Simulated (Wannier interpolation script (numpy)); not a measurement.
# Spin Hall conductivity of ZrOs by two programs

ZrOs, cubic, space group Pm3̄m (No. 221), a = 3.263 Å. The same cell went through two programs with PBEsol and spin–orbit coupling: the unnamed code with PAW potentials and a cutoff of 420 eV, Quantum ESPRESSO with norm-conserving potentials and 857 eV. Both sets of Wannier functions (4 × 4 × 4 k-points) were summed by one script, so the plot compares the states and their Wannier functions, not the sum. The component σ^z_xy gives the flow along x of spin along z when the field points along y; the unit is (ħ/e) S/cm, and numbers given in ħ/2e are twice as large.

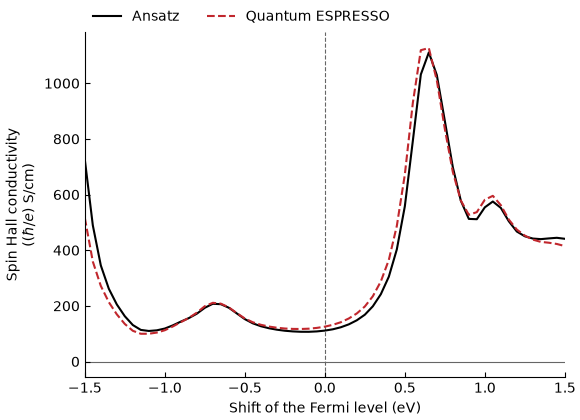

At the Fermi level the spin Hall conductivity σ^z_xy is 111 with the unnamed code and 125 (ħ/e) S/cm with Quantum ESPRESSO. Over the range shown the curves lie at most 210 (ħ/e) S/cm apart, at −1.50 eV, or 19 % of the largest value. This is the intrinsic part alone; skew scattering and side jump are left out.

Values given without a source come from calculations.

Wall times in the study that this comes from, which may hold more runs than are used here (PBEsol, spin-orbit, ZrOs, 2 atoms), on shared hosts:

| program | run | k-mesh | cutoff | hardware | wall time |
| --- | --- | --- | --- | --- | --- |
| Wannier interpolation script | sums over meshes up to 76×76×76 | 4×4×4 | 420 eV | 2 threads of Arm Neoverse V2 | 47 s |
| Quantum ESPRESSO's pw.x | SCF | 7×7×7 | 857.2 eV | 2 MPI ranks of Arm Neoverse V2 | 22 s |
| Quantum ESPRESSO's pw.x | states at fixed density | 4×4×4 | 857.2 eV | 2 MPI ranks of Arm Neoverse V2 | 1.8 min |
| Wannier interpolation script | sums over meshes up to 76×76×76 | 4×4×4 | 857.2 eV | 2 threads of Arm Neoverse V2 | 42 s |

Each time is that of one step. Some steps read the files of earlier runs, which need not all be listed here.
